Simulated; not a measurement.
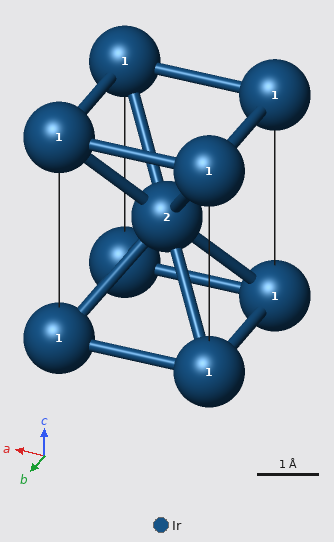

Figure 1. The starting structure (ball-and-stick view of the reduced cell, seen at an oblique angle; atoms are numbered from 1 in the order of the input).

## Geometry relaxation, with input and output: Ir

System: Ir (I4/mmm, 2 atoms in the cell).
Method: DFT LDA, scalar-relativistic, plane waves, PAW, no spin polarisation.

The structure derives from a Materials Project entry. It belongs to a series of runs on one base structure; here: film's bulk on the substrate's plane, third vector and atoms relaxed. Figures and captions count atoms from 1; the log counts them from 0 in places.

Input
```yaml
crystal:
  lattice:
    - [3.8197500149, 0.0, 0.0]
    - [0.0, 3.8197500149, 0.0]
    - [-1.9098750075, 0.0, 1.9002808314]
  atoms:
    - { symbol: Ir, position: [0.0, 0.0, 0.0] }
    - { symbol: Ir, position: [0.5, 0.5, 0.0] }
basis:
  ecutwfc: 420
kpoints:
  mp_grid: { grid: [9, 9, 18] }
hamiltonian:
  xc: lda
scf:
  occupations: { method: gaussian, width: 0.1 }
output:
  forces: true
  stress: true
  eigenvalues: true
relax:
  adjacent_minimum: "off"
  f_tol: 0.01
  max_steps: 50
  cell: { fix: [a, b, gamma], stress_tol: 0.1 }
```

Run on 4 threads of Intel Xeon @ 2.50GHz (Skylake/Cascade Lake), 192 GiB of memory available, shared host.

Command:
```bash
dft run input.yaml --threads 4 --pin off --max-ram 8192MiB --backend cpu --events-out ev --progress --plain --runs-dir out
```

The program's output
```
Engine: dft, x86_64-unknown-linux-gnu
Pseudopotentials: kind: paw
Pseudopotential: Ir, paw, valence charge 17, recommended cutoff 420 eV (normal), Ir.paw
Functional definition: SPW92
  exchange = slater_x
  correlation = pw_c
Crystal: 2 atoms, lattice volume = 27.726 Å³
Basis set: ecut = 420 eV, 537 PW (Γ)
Bands: 21, of which v1, the nominal top of the filled ones, is band 17 counted from 1 (16 counted from 0)
Symmetry: 16 space group operations
Space group: I4/mmm (ITA 139), of the structure as read, at distance tolerance 3.0e-5 Å
k-points: 250 of 1458
Non-local potential: Ir, projectors of the file, l = 0: 3, l = 1: 2, l = 2: 2, l = 3: 1
PAW form: soft (Blöchl's): semilocal exchange-correlation on the pseudo side does not see the compensation charge
PAW frozen core: Ir, regenerated for the run's functional, and the local potential with it (the file was generated under x = pbe(κ = 0.804, μ = 0.2195149727645171), c = pbe(β = 0.06672455060314922))
PAW one-centre angular grid: Ir, 590 points (default); XC on 64 Gauss nodes
Initial density: superposition of atomic densities (neutral atoms: chi_scale 0, normalization atom), corrected by the library's trained network
Initial wavefunctions: pseudopotential atomic-orbital guess
Functional: x = slater, c = lda
SCF iter   1: F=—  HF=-23326.796887 eV  |F-HF|=—  |Δ(HF+E_count)|=         —  Δρ=6.00e-3  dr2=1.64e-3  ethr=1.77e-3  ⟨swp⟩=4.6  Hψ=20282  notcnv=0
preconditioner: auto → none  [metal: Δε(μ)=0.077 eV  Ē_g=8.290 eV  σ=0.100 eV  W_gap=0.37  n_scr=6 (ndim 8)  ℏωp=29.9 eV  f_vac=0.000  D(μ)=1.68/eV (n_scr^D=20)  sad-step TF]
SCF iter   2: F=—  HF=-23326.798210 eV  |F-HF|=—  |Δ(HF+E_count)|=   1.32e-3  Δρ=3.40e-3  dr2=5.77e-4  ethr=4.84e-6  ⟨swp⟩=1.9  Hψ=9210  notcnv=0
SCF iter   3: F=—  HF=-23326.798371 eV  |F-HF|=—  |Δ(HF+E_count)|=   1.62e-4  Δρ=2.38e-4  dr2=4.82e-6  ethr=1.70e-6  ⟨swp⟩=1.2  Hψ=5314  notcnv=0
SCF iter   4: F=—  HF=-23326.798366 eV  |F-HF|=—  |Δ(HF+E_count)|=   5.23e-6  Δρ=5.12e-5  dr2=3.26e-7  ethr=1.42e-8  ⟨swp⟩=2.0  Hψ=9313  notcnv=0
iter 5 did not close the SCF: its close was put off for the readings that it lacked (scf_convergence_deferred on its scf_iter line)
SCF iter   5: F=-23326.798366 eV  HF=-23326.798366 eV  |F-HF|=2.98e-10  |Δ(HF+E_count)|=   7.34e-8  Δρ=1.11e-5  dr2=1.02e-8  ethr=9.58e-10  ⟨swp⟩=2.0  Hψ=7359  notcnv=0
SCF iter   6: F=-23326.798366 eV  HF=-23326.798366 eV  |F-HF|=1.20e-10  |Δ(HF+E_count)|=  4.69e-10  Δρ=2.50e-6  dr2=4.69e-10  ethr=3.01e-11  ⟨swp⟩=2.6  Hψ=16063  notcnv=0
SCF 1 converged in 6 iterations: F = -23326.798366 eV  dr2 = 4.69e-10
  greatest PAW one-centre occupation: 1.000 electrons in one spin orbital (limit 2), on the Ir atom at site 1 (counted from 0), in its partial waves of l = 0
relax step   1: F+E_penalty+E_count = -23326.79836603 eV  Δ(F+E_penalty+E_count) = +0.000e0 eV  max|allowed force component| = 2.406e-29 eV/Å  Δτ_max = 0.0000 Å  P = -0.827 GPa  Ω = 27.726 Å³  fix = [a, b, gamma]  reactions: a -1.516, b -1.516 GPa  (6 SCF iters, dr2 threshold 1.00e-7 eV, accepted)
Crystal: 2 atoms, lattice volume = 27.785 Å³
Initial density: handed on by an earlier stage of this run
Initial wavefunctions: those handed on with the density
iter 1 solved again at ethr=5.56e-9 eV; its pass at ethr=3.10e-3 eV (dr2=1.89e-6 eV) is discarded
SCF iter   1: F=—  HF=-23326.798288 eV  |F-HF|=—  |Δ(HF+E_count)|=         —  Δρ=1.77e-4  dr2=3.27e-6  ethr=5.56e-9  ⟨swp⟩=3.0  Hψ=29522  notcnv=0
preconditioner: auto → none  [metal: Δε(μ)=0.077 eV  Ē_g=8.268 eV  σ=0.100 eV  W_gap=0.37  n_scr=6 (ndim 8)  ℏωp=29.9 eV  f_vac=0.000  D(μ)=1.69/eV (n_scr^D=20)]
SCF iter   2: F=—  HF=-23326.798287 eV  |F-HF|=—  |Δ(HF+E_count)|=   5.31e-7  Δρ=7.00e-5  dr2=3.26e-7  ethr=5.56e-9  ⟨swp⟩=2.5  Hψ=8606  notcnv=0
iter 3 did not close the SCF: its close was put off for the readings that it lacked (scf_convergence_deferred on its scf_iter line)
SCF iter   3: F=-23326.798288 eV  HF=-23326.798288 eV  |F-HF|=6.79e-9  |Δ(HF+E_count)|=   9.24e-8  Δρ=1.32e-5  dr2=9.33e-9  ethr=9.58e-10  ⟨swp⟩=1.4  Hψ=5925  notcnv=0
iter 4 did not close the SCF: its close was put off for the readings that it lacked (scf_convergence_deferred on its scf_iter line)
SCF iter   4: F=-23326.798288 eV  HF=-23326.798288 eV  |F-HF|=9.46e-11  |Δ(HF+E_count)|=   7.84e-9  Δρ=1.36e-6  dr2=2.41e-10  ethr=2.74e-11  ⟨swp⟩=2.1  Hψ=7326  notcnv=0
iter 5 did not close the SCF: its close was put off for the readings that it lacked (scf_convergence_deferred on its scf_iter line)
SCF iter   5: F=-23326.798288 eV  HF=-23326.798288 eV  |F-HF|=0.00e0  |Δ(HF+E_count)|=  3.64e-12  Δρ=2.80e-7  dr2=4.97e-12  ethr=1.00e-12  ⟨swp⟩=2.5  Hψ=8512  notcnv=0
SCF iter   6: F=-23326.798288 eV  HF=-23326.798288 eV  |F-HF|=3.64e-12  |Δ(HF+E_count)|=  7.28e-12  Δρ=1.80e-8  dr2=5.11e-14  ethr=1.00e-12  ⟨swp⟩=1.0  Hψ=11500  notcnv=0
SCF 2 converged in 6 iterations: F = -23326.798288 eV  dr2 = 5.11e-14
relax step   2: F+E_penalty+E_count = -23326.79828753 eV  Δ(F+E_penalty+E_count) = +7.851e-5 eV  max|allowed force component| = 8.825e-30 eV/Å  Δτ_max = 0.0000 Å  P = -1.679 GPa  Ω = 27.785 Å³  energy of the carried Pulay correction = -1.661e-5 eV  fix = [a, b, gamma]  (6 SCF iters, dr2 threshold 2.00e-7 eV, rejected (line search))
Crystal: 2 atoms, lattice volume = 27.749 Å³
iter 1 solved again at ethr=2.31e-9 eV; its pass at ethr=3.10e-3 eV (dr2=7.85e-7 eV) is discarded
SCF iter   1: F=—  HF=-23326.798398 eV  |F-HF|=—  |Δ(HF+E_count)|=         —  Δρ=1.09e-4  dr2=1.25e-6  ethr=2.31e-9  ⟨swp⟩=3.0  Hψ=29505  notcnv=0
preconditioner: auto → none  [metal: Δε(μ)=0.076 eV  Ē_g=8.282 eV  σ=0.100 eV  W_gap=0.36  n_scr=6 (ndim 8)  ℏωp=29.9 eV  f_vac=0.000  D(μ)=1.69/eV (n_scr^D=20)]
SCF iter   2: F=—  HF=-23326.798398 eV  |F-HF|=—  |Δ(HF+E_count)|=   2.04e-7  Δρ=4.33e-5  dr2=1.25e-7  ethr=2.31e-9  ⟨swp⟩=2.6  Hψ=8735  notcnv=0
SCF iter   3: F=—  HF=-23326.798398 eV  |F-HF|=—  |Δ(HF+E_count)|=   3.43e-8  Δρ=8.14e-6  dr2=3.62e-9  ethr=3.68e-10  ⟨swp⟩=1.4  Hψ=5923  notcnv=0
SCF iter   4: F=—  HF=-23326.798398 eV  |F-HF|=—  |Δ(HF+E_count)|=   2.91e-9  Δρ=8.88e-7  dr2=1.00e-10  ethr=1.07e-11  ⟨swp⟩=2.1  Hψ=7230  notcnv=0
iter 5 did not close the SCF: its close was put off for the readings that it lacked (scf_convergence_deferred on its scf_iter line)
SCF iter   5: F=-23326.798398 eV  HF=-23326.798398 eV  |F-HF|=3.64e-12  |Δ(HF+E_count)|=  3.64e-12  Δρ=1.78e-7  dr2=2.00e-12  ethr=1.00e-12  ⟨swp⟩=2.2  Hψ=8600  notcnv=0
SCF iter   6: F=-23326.798398 eV  HF=-23326.798398 eV  |F-HF|=1.09e-11  |Δ(HF+E_count)|=  3.64e-12  Δρ=1.21e-8  dr2=2.10e-14  ethr=1.00e-12  ⟨swp⟩=2.0  Hψ=14539  notcnv=0
SCF 3 converged in 6 iterations: F = -23326.798398 eV  dr2 = 2.10e-14
relax step   3: F+E_penalty+E_count = -23326.79839832 eV  Δ(F+E_penalty+E_count) = -3.228e-5 eV  max|allowed force component| = 6.311e-30 eV/Å  Δτ_max = 0.0000 Å  P = -1.156 GPa  Ω = 27.749 Å³  energy of the carried Pulay correction = -6.380e-6 eV  fix = [a, b, gamma]  reactions: a -1.732, b -1.732 GPa  (6 SCF iters, accepted)
Initial wavefunctions: pseudopotential atomic-orbital guess (no wavefunctions were taken with the density)
iter 1 solved again at ethr=7.64e-9 eV; its pass at ethr=3.10e-3 eV (dr2=2.60e-6 eV) is discarded
SCF iter   1: F=—  HF=-23326.798405 eV  |F-HF|=—  |Δ(HF+E_count)|=         —  Δρ=2.21e-6  dr2=2.23e-10  ethr=7.64e-9  ⟨swp⟩=3.3  Hψ=36139  notcnv=0
iter 2 did not close the SCF: its close was put off for the readings that it lacked (scf_convergence_deferred on its scf_iter line)
SCF iter   2: F=-23326.798405 eV  HF=-23326.798405 eV  |F-HF|=1.46e-11  |Δ(HF+E_count)|=   3.03e-9  Δρ=1.03e-6  dr2=4.61e-11  ethr=1.00e-12  ⟨swp⟩=3.0  Hψ=11296  notcnv=0
iter 3 did not close the SCF: its close was put off for the readings that it lacked (scf_convergence_deferred on its scf_iter line)
SCF iter   3: F=-23326.798405 eV  HF=-23326.798405 eV  |F-HF|=0.00e0  |Δ(HF+E_count)|=  7.28e-12  Δρ=2.31e-7  dr2=3.29e-12  ethr=1.00e-12  ⟨swp⟩=1.0  Hψ=5250  notcnv=0
iter 4 did not close the SCF: its close was put off for the readings that it lacked (scf_convergence_deferred on its scf_iter line)
SCF iter   4: F=-23326.798405 eV  HF=-23326.798405 eV  |F-HF|=1.09e-11  |Δ(HF+E_count)|=  3.64e-12  Δρ=3.26e-8  dr2=8.19e-14  ethr=1.00e-12  ⟨swp⟩=1.0  Hψ=5250  notcnv=0
iter 5 did not close the SCF: its close was put off for the readings that it lacked (scf_convergence_deferred on its scf_iter line)
SCF iter   5: F=-23326.798405 eV  HF=-23326.798405 eV  |F-HF|=7.28e-12  |Δ(HF+E_count)|=  1.09e-11  Δρ=8.87e-9  dr2=8.58e-15  ethr=1.00e-12  ⟨swp⟩=1.0  Hψ=5250  notcnv=0
SCF iter   6: F=-23326.798405 eV  HF=-23326.798405 eV  |F-HF|=7.28e-12  |Δ(HF+E_count)|=  1.46e-11  Δρ=1.37e-9  dr2=5.01e-16  ethr=1.00e-12  ⟨swp⟩=1.0  Hψ=11500  notcnv=0
SCF 4 converged in 6 iterations: F = -23326.798405 eV  dr2 = 5.01e-16
relax step   4: F+E_penalty+E_count = -23326.79840482 eV  Δ(F+E_penalty+E_count) = -6.503e-6 eV  max|allowed force component| = 1.104e-29 eV/Å  Δτ_max = 0.0000 Å  P = -1.156 GPa  Ω = 27.749 Å³  fix = [a, b, gamma]  reactions: a -1.733, b -1.733 GPa  stress off target by 2.84e-3 GPa on what of the cell is left free  SCF on the basis re-selected at this cell (its energy is not comparable with the rows above)  (6 SCF iters)
```

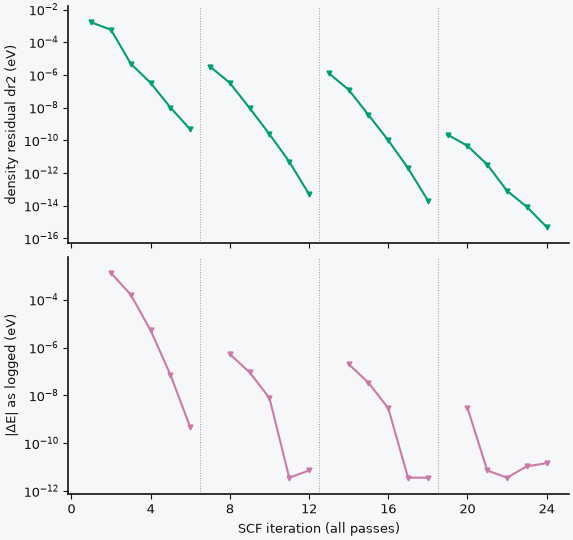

Figure 2. Convergence of the self-consistent field: density residual dr2 and size of the energy change against the SCF iteration. The dotted lines part the SCF passes of the relaxation: geometry steps, rejected trials and re-solves on a re-selected basis. The passes take 6, 6, 6 and 6 iterations.

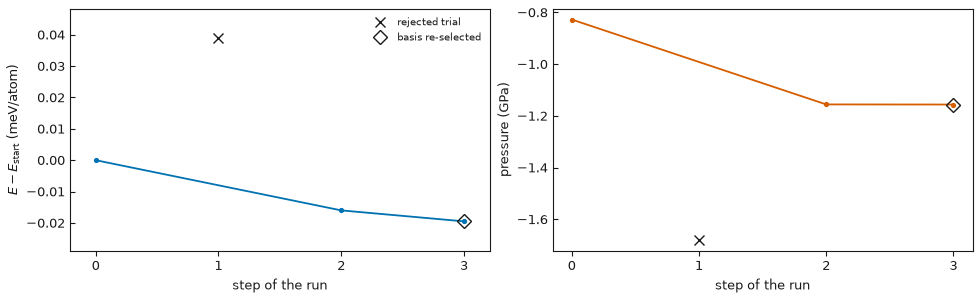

Figure 3. Progress of the relaxation, step by step (the first geometry is step 0 here and step 1 in the log). Over 2 geometry steps the energy falls by next to nothing (0.0 meV per atom). All forces vanish by symmetry, so only the cell relaxes. Pressure: −0.83 GPa at the start and −1.16 GPa at the end. The line search rejected the trial step at point 1 (counted from 0) and went back. No atom moves by more than 0.005 Å relative to the cell. The volume changes by +0.1 %, with a = b 2.694 → 2.695 Å (0.0 %), c stays at 3.820 Å. The space group stays I4/mmm (No. 139). A last SCF at the same geometry on a re-selected plane-wave basis shifts the energy by next to nothing (0.0 meV per atom). (Atoms are counted from 1 in the order of the input.)

```
basis re-selected at this cell: Δ(F+E_penalty+E_count) = -6.503e-6 eV, ΔP = -0.000 GPa vs the last step (what re-selecting the basis moved, of the pressure what is left beyond the Pulay correction that the steps carried, after the strain that the cell walked since its last selection, with what the two solves' SCF thresholds leave and, on support functions, any second-order correction that the steps lacked; it is no measure of the basis error at this ecutwfc). This SCF's stress stands 2.84e-3 GPa from its target on what of the cell is left free (relax.cell.stress_tol is 1.00e-1 GPa) and its largest allowed force component is 1.10e-29 eV/Å (relax.f_tol is 1.00e-2 eV/Å): within both
SCF converged after 6 iterations
Free energy (F): -23326.798405 eV
Harris-Foulkes:  -23326.798405 eV  (|F-HF|=7.28e-12)
Internal energy: -23326.789972 eV  (E = F + TS)
E sigma→0 (E₀):  -23326.794188 eV
Entropy (-TS):   -0.008433 eV (-4.216 meV/atom)
Fermi energy:    26.112346 eV
--- Per-component energies (eV) ---
  E_band       = -158.858232
  E_kinetic    = 1249.145906
  E_local      = -2097.456868  (includes V_loc(G=0)·N_el)
  E_nonlocal   = 159.524615
  E_hartree    = 803.862231
  E_xc         = -533.958078
  E_vxc        = -601.221531  (∫ρ·V_xc dr)
  E_paw        = -17906.636618  (= ΣΔE_a)
  E_vpaw       = -476.574895  (= ΣTr[D̂ρ^β])
  E_aug_tail   = 0.000080  (compensation charges beyond the density's cutoff)
  E_ewald      = -5002.094444
  E_core_change = 0.823204  (= ΣΔE_core)
  E_smearing   = -0.008433  (= −TS)
  E_closure    = -0.000000  (closes the sum)
  Σ components = -23326.798405   (vs F -23326.798405, Δ=0.00e0)
--- Forces (eV/Å), atoms counted from 1 ---
  atom   1  Ir     0.00000000     0.00000000     0.00000000
  atom   2  Ir    -0.00000000    -0.00000000     0.00000000
  max |Σ_I F_I| component: 9.47e-30 eV/Å
--- Stress (GPa, compression-positive) ---
       -1.732734       0.000000      -0.000000
        0.000000      -1.732734       0.000000
       -0.000000       0.000000      -0.002841
  P = ⅓ Tr σ = -1.1561 GPa (-11.561 kbar)
--- Band table (eV; the first three rows and the last of 250) ---
  k-point 0: bands = ["-66.9065", "-66.8109", "-24.0890", "-23.6011", "-23.5972", "-23.2891", "-23.2891", "-23.2846", "14.7410", "17.9533", "18.5299", "22.0550", "22.0550", "22.1113", "24.8425", "24.9188", "27.0335", "27.6096", "27.6668", "27.7645", "36.7821"]
  k-point 1: bands = ["-66.9036", "-66.8109", "-24.0745", "-23.6125", "-23.6022", "-23.3107", "-23.2989", "-23.2989", "14.9312", "18.1010", "18.6600", "21.9622", "22.1615", "22.1615", "24.7481", "24.8994", "25.9979", "26.7652", "27.6104", "29.5020", "35.9711"]
  k-point 2: bands = ["-66.8951", "-66.8109", "-24.0329", "-23.6562", "-23.6049", "-23.3852", "-23.3269", "-23.3269", "15.4838", "18.5172", "19.0476", "21.5554", "22.4786", "22.4786", "24.2803", "24.3927", "25.0656", "26.0331", "27.6122", "31.2991", "35.0896"]
  k-point 249: bands = ["-66.8435", "-66.8337", "-23.8991", "-23.8568", "-23.6467", "-23.5792", "-23.4211", "-23.3851", "19.0408", "19.6665", "20.8687", "20.8723", "21.2449", "21.7575", "23.5086", "23.7795", "24.1702", "24.7760", "28.1346", "29.0397", "37.8084"]
--- Relaxed structure (3 steps of the walk, 2 accepted, 1 SCFs on fresh bases) ---
  F+E_penalty+E_count = -23326.79840482 eV   max|allowed force component| = 1.104e-29 eV/Å   (the final SCF, on the basis selected at the relaxed cell)
  cell:  # Å, volume = 27.7486 Å³
    - [3.8197500149, 1.1158293305220115e-26, 5.025248569946038e-11]
    - [1.1154880426987304e-26, 3.8197500149, 2.5941685336317017e-19]
    - [-1.9098750074750204, 1.2905683632547798e-19, 1.9018307522951716]
  atoms:
    - { symbol: Ir, position: [0.0, 0.0, 0.0] }
    - { symbol: Ir, position: [0.5, 0.5, 1.6155871338926322e-27] }
```

Trajectory as extended XYZ (Å, eV, eV/Å), 4 frames, from step=1 to step=4
```
2
Lattice="3.8197 0.0000 0.0000 0.0000 3.8197 0.0000 -1.9099 0.0000 1.9003" Properties=species:S:1:pos:R:3:forces:R:3 step=1 energy=-23326.79837 pressure_GPa=-0.83
Ir    0.0000    0.0000    0.0000    0.0000   0.0000   0.0000
Ir    1.9099    1.9099    0.0000    0.0000   0.0000   0.0000
2
Lattice="3.8197 0.0000 0.0000 0.0000 3.8197 0.0000 -1.9099 0.0000 1.9043" Properties=species:S:1:pos:R:3:forces:R:3 step=2 energy=-23326.79829 pressure_GPa=-1.68 accepted=F
Ir    0.0000    0.0000    0.0000    0.0000   0.0000   0.0000
Ir    1.9099    1.9099    0.0000    0.0000   0.0000   0.0000
2
Lattice="3.8197 0.0000 0.0000 0.0000 3.8197 0.0000 -1.9099 0.0000 1.9018" Properties=species:S:1:pos:R:3:forces:R:3 step=3 energy=-23326.79840 pressure_GPa=-1.16
Ir    0.0000    0.0000    0.0000    0.0000   0.0000   0.0000
Ir    1.9099    1.9099    0.0000    0.0000   0.0000   0.0000
2
Lattice="3.8197 0.0000 0.0000 0.0000 3.8197 0.0000 -1.9099 0.0000 1.9018" Properties=species:S:1:pos:R:3:forces:R:3 step=4 energy=-23326.79841 pressure_GPa=-1.16
Ir    0.0000    0.0000    0.0000    0.0000   0.0000   0.0000
Ir    1.9099    1.9099    0.0000    0.0000   0.0000   0.0000
```

Summary

```json
{"quantity": "outcome", "value": "converged"}
{"quantity": "space group (tolerance 0.01 Å)", "value": "I4/mmm (139)"}
{"quantity": "electrons treated", "value": "34"}
{"quantity": "free energy", "value": "−23326.7984 eV"}
{"quantity": "Fermi energy", "value": "26.112 eV"}
{"quantity": "gap on the k-point mesh", "value": "none (metallic)"}
{"quantity": "pressure", "value": "−1.16 GPa"}
{"quantity": "final volume", "value": "27.75 Å³"}
{"quantity": "largest force (length of the vector) at the end", "value": "under 0.001 eV/Å"}
{"quantity": "final cell", "value": "a = 3.820 Å, b = 3.820 Å, c = 2.695 Å, α = 90.00°, β = 135.12°, γ = 90.00°"}
{"quantity": "wall time", "value": "12 s (CPU time 44 s)"}
{"quantity": "peak memory", "value": "0.5 GiB"}
```

Remarks

Spin–orbit coupling is left out, which matters for Ir.
